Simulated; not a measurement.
# Bands of ZnBr₂ along high-symmetry lines

A single layer of ZnBr₂ with a hexagonal cell, 3.0 Å from its lowest to its highest nuclei; a = 3.798 Å in the plane. These bands were computed with PBE (a plane-wave cutoff of 420 eV and 8 × 8 × 1 k-points). Zero is the top of the valence band.

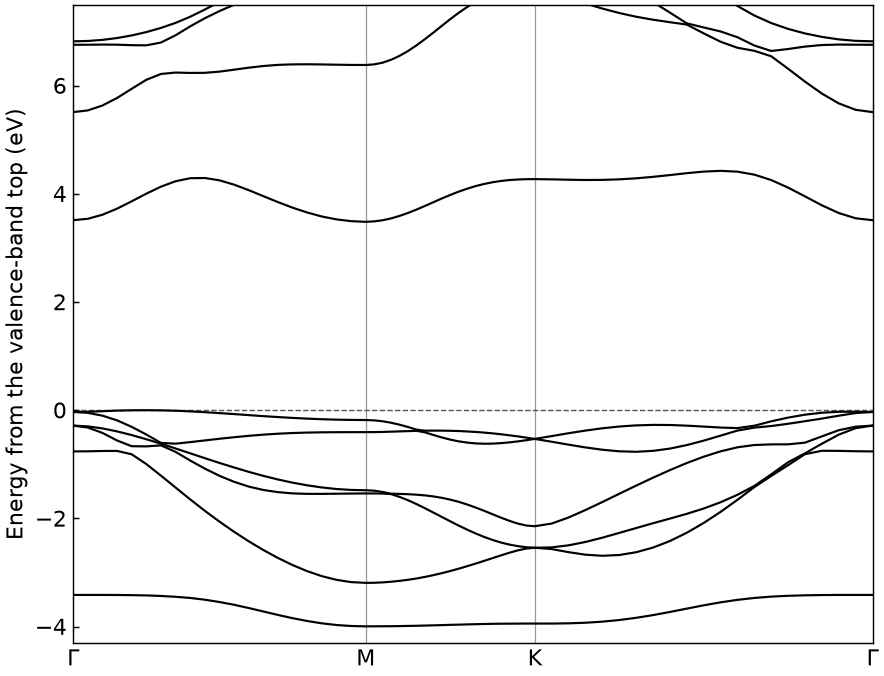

**Where on the path is the highest filled state?** Between Γ and M (about 25 % of the way from Γ).

**Where is the bottom of the conduction band?** At M.

**Is the gap on this path direct, and how large is it?** Indirect, 3.48 eV; the smallest vertical gap is 3.54 eV.

Gaps from PBE tend to fall short of measured ones, often by a third or more. The run leaves out spin–orbit coupling, which splits some of these bands by up to a few tenths of an eV.

The run (SCF and bands, PBE, ZnBr2, 3 atoms, k-mesh 8×8×1, cutoff 420 eV) took 2.3 s on 4 threads of Intel Xeon Platinum 8488C (Sapphire Rapids), shared host.
